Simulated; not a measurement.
# How phonons limit the conductivity of Zr

Zirconium (Zr), hexagonal, space group P6₃/mmc (No. 194), a = 3.235 Å and c = 5.165 Å. Computed with PBE: phonons by linear response on 6 × 6 × 4 wavevectors and couplings interpolated to a 36 × 36 × 20 mesh, at the computed lattice constants.

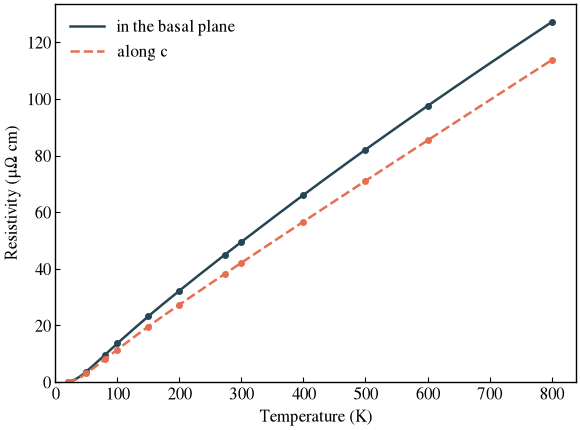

At 300 K scattering by phonons gives 49.5 μΩ cm in the basal plane and 42.1 μΩ cm along c. Above room temperature the resistivity in the basal plane rises as T to the power 0.96, in proportion to T, as the number of phonons does. Between 20 and 50 K the resistivity rises as T to the power 3.5: fewer phonons are excited, and those that are scatter electrons through small angles. Between the two finest meshes of electron states the mean over directions at 300 K still changes by 3 %. Impurities, defects and surfaces, which add to the resistivity of a real sample, are left out.

Measured cost: 4.6 min on 1 × NVIDIA GB200 (shared by up to 2 runs) with 16 threads of Arm Neoverse V2, shared host (DFPT phonons and electron-phonon coupling, PBE, Zr, 2 atoms, k-mesh 18×18×12, cutoff 420 eV, q-mesh 6×6×4, dense mesh 36×36×20).
